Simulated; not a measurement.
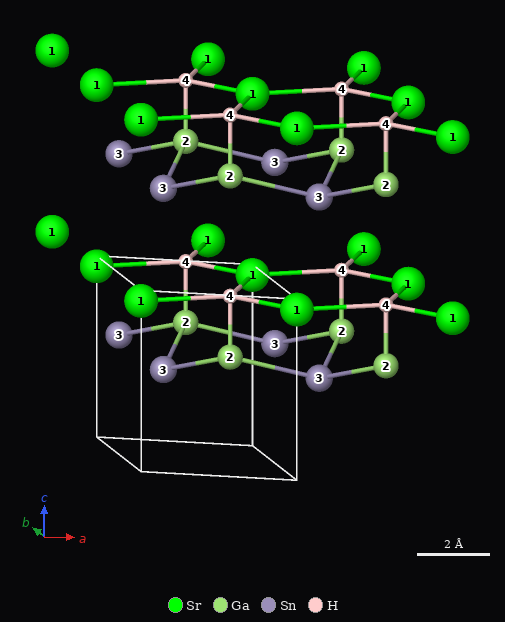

Fig. 1: The input geometry (ball-and-stick view of the cell of the calculation, repeated 2 × 2 × 2, seen slightly off an axis; atoms are numbered from 1 in the order of the input). An atom can appear more than once, as a periodic image.

# Run report: SrGaSnH, single-point calculation

SrGaSnH (P3m1, 4 atoms in the cell), computed with DFT r2SCAN, scalar-relativistic, plane waves, PAW, no spin polarisation.

The structure derives from an entry of the Crystallography Open Database. It belongs to a series of runs on one base structure; here: atom 1 (Sr) moved by (+0.000, -0.300) A along y and z. Figures and captions count atoms from 1; the log counts them from 0 in places.

Input file:
```yaml
crystal:
  lattice:
    - [4.4829020427, 0.0, 0.0]
    - [-2.2414510213, 3.8823070516, 0.0]
    - [0.0, 0.0, 5.1912]
  atoms:
    - { symbol: Sr, position: [0.0, 0.0, -0.0577901063] }
    - { symbol: Ga, position: [0.6666666667, 0.3333333333, 0.6006] }
    - { symbol: Sn, position: [0.3333333333, 0.6666666667, 0.4521] }
    - { symbol: H, position: [0.6666666667, 0.3333333333, 0.9366] }
basis:
  ecutwfc: 500
kpoints:
  mp_grid: { grid: [6, 6, 6] }
hamiltonian:
  xc: r2scan
scf:
  occupations: { method: gaussian, width: 0.05 }
output:
  forces: true
  stress: true
  eigenvalues: true
  write_density: true
  write_potential: true
  elf: true
  volumetric_format: npy
```

Machine: 1 thread of Arm Neoverse V1, 24 GiB of memory available, shared host.

Launch command:
```bash
dft run input.yaml --threads 1 --pin off --max-ram 2560MiB --backend cpu --events-out ev --progress --plain --runs-dir out
```

Log:
```
Engine: dft, aarch64-unknown-linux-gnu
Pseudopotentials: kind: paw
Pseudopotential: Sr, paw, valence charge 10, recommended cutoff 500 eV (meta_gga), Sr.paw
Pseudopotential: Ga, paw, valence charge 13, recommended cutoff 500 eV (meta_gga), Ga.paw
Pseudopotential: Sn, paw, valence charge 14, recommended cutoff 500 eV (meta_gga), Sn.paw
Pseudopotential: H, paw, valence charge 1, recommended cutoff 500 eV (meta_gga), H.paw
Functional definition: r2SCAN
  parameter k0 = 0.174
  parameter k1 = 0.065
  parameter a1 = 4.9479
  exchange = r2scan_x(k0 = k0, k1 = k1, a1 = a1)
  correlation = r2scan_c
Crystal: 4 atoms, lattice volume = 90.348 Å³
Basis set: ecut = 500 eV, 2305 PW (Γ), exchange–correlation on 144×144×160 points (64 copies of the dense FFT grid, shifted against one another)
Bands: 23, of which v1, the nominal top of the filled ones, is band 19 counted from 1 (18 counted from 0)
Symmetry: 6 space group operations
Space group: P3m1 (ITA 156), of the structure as read, at distance tolerance 4.5e-5 Å
k-points: 34 of 216 (time reversal used)
Non-local potential: Sr, projectors of the file, l = 0: 3, l = 1: 2, l = 2: 2
Non-local potential: Ga, projectors of the file, l = 0: 2, l = 1: 2, l = 2: 3, l = 3: 1
Non-local potential: Sn, projectors of the file, l = 0: 2, l = 1: 2, l = 2: 2, l = 3: 2
Non-local potential: H, projectors of the file, l = 0: 2, l = 1: 1
PAW form: soft (Blöchl's): semilocal exchange-correlation on the pseudo side does not see the compensation charge
PAW frozen core: Sr, regenerated for the run's functional (the file was generated under x = pbe(κ = 0.804, μ = 0.2195149727645171), c = pbe(β = 0.06672455060314922))
PAW frozen core: Ga, regenerated for the run's functional (the file was generated under x = pbe(κ = 0.804, μ = 0.2195149727645171), c = pbe(β = 0.06672455060314922))
PAW frozen core: Sn, regenerated for the run's functional (the file was generated under x = pbe(κ = 0.804, μ = 0.2195149727645171), c = pbe(β = 0.06672455060314922))
PAW one-centre angular grid: Sr, 302 points (default); XC on 160 Gauss nodes
PAW one-centre angular grid: Ga, 590 points (default); XC on 160 Gauss nodes
PAW one-centre angular grid: Sn, 590 points (default); XC on 249 of its mesh's 2787 points in the sphere
PAW one-centre angular grid: H, 302 points (default); XC on 160 Gauss nodes
Initial density: superposition of atomic densities (neutral atoms: chi_scale 0, normalization atom), corrected by the library's trained network
Initial wavefunctions: pseudopotential atomic-orbital guess
Functional: x = r2scan, c = r2scan; τ floored in thin density (d = 2e-4 eV/Å³)
SCF iter   1: F=—  HF=-13401.997314 eV  |F-HF|=—  |Δ(HF+E_count)|=         —  Δρ=6.04e-3  dr2=2.93e-2  dr2_τ=1.08e-2  ethr=1.77e-3  ⟨swp⟩=7.7  Hψ=4503  notcnv=0
preconditioner: auto → Resta (q_TF=auto, 2.362 Å⁻¹)  ε∞=2.8  [insulator: Δε(μ)=0.907 eV  Ē_g=17.533 eV  σ=0.050 eV  W_gap=1.00  n_scr=20 (ndim 8)  ℏωp=23.4 eV  f_vac=0.000  D(μ)=0.00/eV (n_scr^D=0)  ε∞_Penn≈2.8]
SCF iter   2: F=—  HF=-13402.047099 eV  |F-HF|=—  |Δ(HF+E_count)|=   4.98e-2  Δρ=2.30e-3  dr2=5.59e-3  dr2_τ=2.49e-4  ethr=7.70e-5  ⟨swp⟩=2.9  Hψ=1807  notcnv=0
SCF iter   3: F=—  HF=-13402.046899 eV  |F-HF|=—  |Δ(HF+E_count)|=   2.00e-4  Δρ=1.52e-3  dr2=1.83e-3  dr2_τ=7.62e-5  ethr=1.47e-5  ⟨swp⟩=2.0  Hψ=1122  notcnv=0
SCF iter   4: F=—  HF=-13402.047112 eV  |F-HF|=—  |Δ(HF+E_count)|=   2.14e-4  Δρ=2.88e-4  dr2=5.25e-5  dr2_τ=3.32e-6  ethr=4.83e-6  ⟨swp⟩=2.1  Hψ=1237  notcnv=0
SCF iter   5: F=—  HF=-13402.047130 eV  |F-HF|=—  |Δ(HF+E_count)|=   1.80e-5  Δρ=9.07e-5  dr2=7.55e-6  dr2_τ=4.16e-7  ethr=1.38e-7  ⟨swp⟩=2.0  Hψ=1423  notcnv=0
SCF iter   6: F=—  HF=-13402.047134 eV  |F-HF|=—  |Δ(HF+E_count)|=   4.07e-6  Δρ=1.91e-5  dr2=4.20e-7  dr2_τ=9.48e-9  ethr=1.99e-8  ⟨swp⟩=2.0  Hψ=1395  notcnv=0
SCF iter   7: F=-13402.047135 eV  HF=-13402.047135 eV  |F-HF|=1.04e-8  |Δ(HF+E_count)|=   2.86e-7  Δρ=4.08e-6  dr2=1.84e-8  dr2_τ=6.41e-10  ethr=2.63e-10  ⟨swp⟩=12.5  Hψ=6858  notcnv=0
SCF 1 converged in 7 iterations: F = -13402.047135 eV  dr2 = 1.84e-8
  greatest PAW one-centre occupation: 0.993 electrons in one spin orbital (limit 2), on the Ga atom at site 1 (counted from 0), in its partial waves of l = 2
SCF converged after 7 iterations
Free energy (F): -13402.047135 eV
Harris-Foulkes:  -13402.047135 eV  (|F-HF|=1.04e-8)
Internal energy: -13402.047135 eV  (E = F + TS)
E sigma→0 (E₀):  -13402.047135 eV
Fermi energy:    8.520536 eV
--- Per-component energies (eV) ---
  E_band       = -285.530144
  E_kinetic    = 561.785074
  E_local      = -3984.900131  (includes V_loc(G=0)·N_el)
  E_nonlocal   = 594.583695
  E_hartree    = 1854.248957
  E_xc         = -609.840105
  E_vxc        = -354.735700  (∫ρ·V_xc dr)
  E_paw        = -8879.061790  (= ΣΔE_a)
  E_vpaw       = -830.593374  (= ΣTr[D̂ρ^β])
  E_aug_tail   = -0.000471  (compensation charges beyond the density's cutoff)
  E_vtau       = 19.828549  (kinetic-family band-sum trace: ∫τ·v_τ [+ j·A + Jᵃ·Aᵃ] dr)
  E_ewald      = -2938.798578
  E_core_change = -0.063787  (= ΣΔE_core)
  E_smearing   = -0.000000  (= −TS)
  E_closure    = -0.000000  (closes the sum)
  Σ components = -13402.047135   (vs F -13402.047135, Δ=0.00e0)
--- Forces (eV/Å), atoms counted from 1 ---
  atom   1  Sr    -0.00000000     0.00000000     0.92123620
  atom   2  Ga     0.00000000    -0.00000000    -0.25522361
  atom   3  Sn     0.00000000    -0.00000000    -0.44837693
  atom   4  H      0.00000000    -0.00000000    -0.21760553
  max |Σ_I F_I| component: 3.01e-5 eV/Å
--- Stress (GPa, compression-positive) ---
       -0.471247      -0.000000      -0.000000
        0.000000      -0.471247       0.000000
       -0.000000       0.000000       0.181213
  P = ⅓ Tr σ = -0.2538 GPa (-2.538 kbar)
--- Band table (eV; the first three rows and the last of 34) ---
  k-point 0: bands = ["-28.8539", "-13.3793", "-13.3793", "-13.2945", "-13.2945", "-13.2775", "-10.3258", "-10.2077", "-10.2077", "-7.2657", "-7.1960", "-7.1960", "-7.1664", "-7.1664", "-1.9113", "3.0751", "6.5589", "7.5876", "7.5876", "9.0882", "11.0882", "11.0882", "12.2421"]
  k-point 1: bands = ["-28.8538", "-13.3792", "-13.3792", "-13.2948", "-13.2948", "-13.2771", "-10.3334", "-10.2071", "-10.2071", "-7.2648", "-7.1962", "-7.1962", "-7.1664", "-7.1664", "-1.8080", "2.7091", "6.8728", "7.6827", "7.6827", "9.2235", "10.7108", "10.7108", "12.2353"]
  k-point 2: bands = ["-28.8536", "-13.3790", "-13.3790", "-13.2955", "-13.2955", "-13.2763", "-10.3485", "-10.2059", "-10.2059", "-7.2629", "-7.1967", "-7.1967", "-7.1665", "-7.1665", "-1.5710", "2.0594", "7.4782", "7.9107", "7.9107", "9.2481", "10.1764", "10.1764", "11.6246"]
  k-point 33: bands = ["-28.8467", "-13.3756", "-13.3754", "-13.3000", "-13.2961", "-13.2684", "-10.3169", "-10.3103", "-10.2846", "-7.2438", "-7.2127", "-7.1902", "-7.1657", "-7.1587", "0.8015", "0.9329", "3.9004", "5.2010", "6.7360", "10.3194", "11.9561", "12.3111", "12.8390"]
```

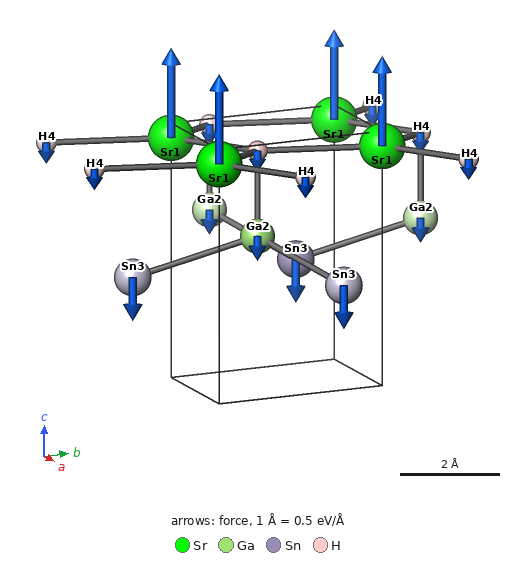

Fig. 2: Forces on the atoms as blue arrows (ball-and-stick view of the cell of the calculation, seen slightly off an axis; neighbours outside the cell are drawn fainter; atoms are numbered from 1 in the order of the input). The largest act on Sr1 (0.92 eV/Å); Sn3 (0.45 eV/Å). The geometry is not a stationary point of this energy.

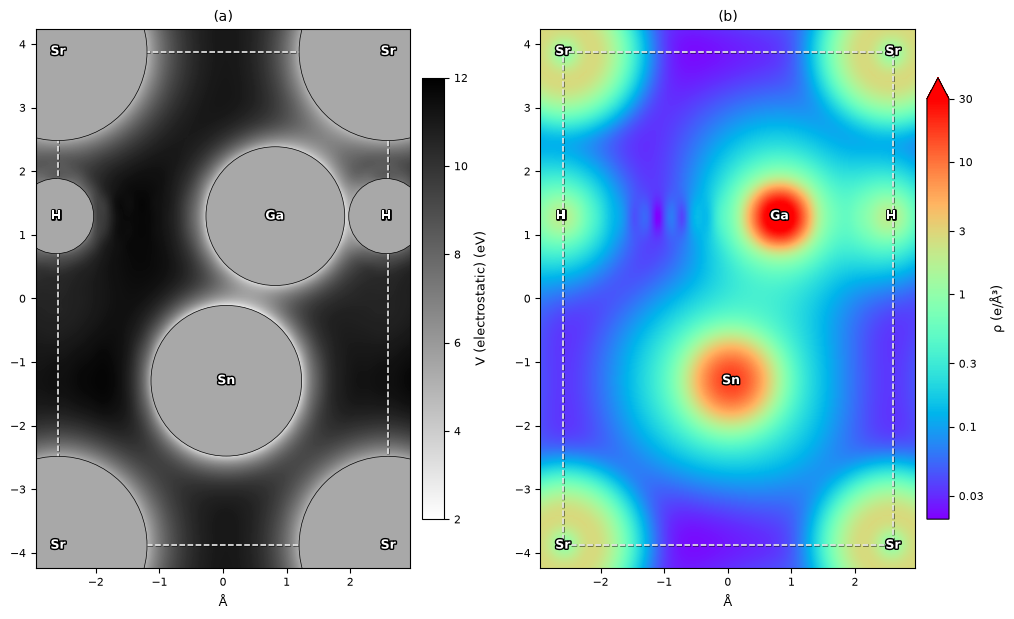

Fig. 3: (a) electrostatic potential (local pseudopotential plus Hartree) felt by an electron; (b) valence pseudo-density on the (110) plane of the conventional cell. Grey discs, where drawn, cover atomic cores. Ga–H (1.74 Å): the density is about 0.64 e/Å³ at the midpoint, with its minimum of 0.53 e/Å³ about 1.0 Å from Ga. Sr–H (2.59 Å): ρ at the midpoint is about 0.16 e/Å³, with its minimum of 0.12 e/Å³ about 1.5 Å from Sr. Ga–Sn (2.70 Å): the density is about 0.35 e/Å³ at the midpoint. Away from the nuclei the density in this plane falls to 0.02 e/Å³ at its lowest. Outside the cores the potential energy rises away from the atoms and is highest about 2.0 Å from the nearest atoms; outside the discs it spans about 9 eV, and its zero is arbitrary. Core electrons are frozen (PAW), so the fields are smoothed inside the atomic spheres.

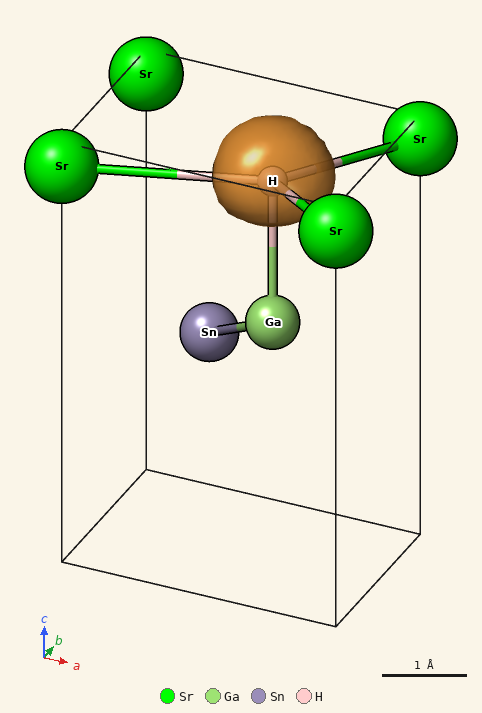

Fig. 4: Isosurface of the electron localisation function at 0.9 (orange), seen slightly off an axis. Core shells and regions of very low density are left out. Sticks mark near contacts. The outline is the cell set on symmetry axes. Along the contacts the grid gives the following. Ga–H (1.74 Å): the ELF climbs to about 1 towards the hydrogen, as it does in any bond to H. Sr–H (2.59 Å): the ELF climbs to about 1 towards the hydrogen.

Results in brief:

```tsv
quantity	value
outcome	converged
space group (tolerance 0.01 Å)	P3m1 (156)
electrons treated	38
free energy	−13402.0471 eV
Fermi energy	8.521 eV
gap on the k-point mesh	0.93 eV
pressure	−0.25 GPa
largest force (length of the vector)	0.921 eV/Å
wall time	26 s
peak memory	0.55 GiB
```
